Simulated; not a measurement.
# ZrO₂: density of states around the gap, and what it means for S

ZrO₂, tetragonal, space group P4₂/mnm (No. 136), a = 4.851 Å and c = 3.240 Å. Bands from the unnamed code (r²SCAN, 10 × 10 × 14 k-points) were interpolated to a fine mesh. The Boltzmann equation is solved for rigid bands with a constant relaxation time τ. The cell was relaxed with PBEsol.

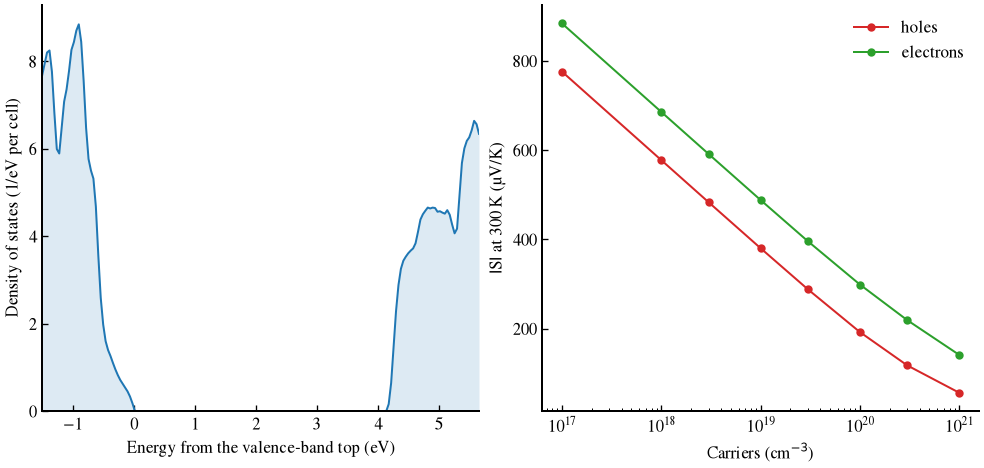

The computed gap is 4.18 eV; gaps from r²SCAN are as a rule too small. Within 0.3 eV of the edges of the gap the cell has 0.17 states below and 0.71 above, both spins counted. Where an edge holds more states, the same number of carriers leaves the Fermi level further out of the band, so |S| is larger for electrons: 299 against 192 µV/K for holes at 10²⁰ cm⁻³. A crystal with so wide a gap can hardly be doped like this; the curves show what its bands alone would give. Spin–orbit coupling is left out; it would split the bands at the edges, which can change the curves for holes most. This is not the usual form of ZrO₂, which has the space group P2₁/c.

Measured cost of this study's runs, whether or not they are used above (unnamed code, r2SCAN, ZrO2, 6 atoms, k-mesh 4×4×6, cutoff 600 eV), all on 4 threads of Arm Neoverse V1, shared host:

| run | dense mesh | wall time |
| --- | --- | --- |
| SCF | – | 3.6 s |
| SCF, dense-mesh levels and bands, from a saved state | 10×10×14 | 13 s |
| SCF and states at listed k-points, from a saved state | – | 17 s |

Each time is that of one step. Some steps read the files of earlier runs, which need not all be listed here.
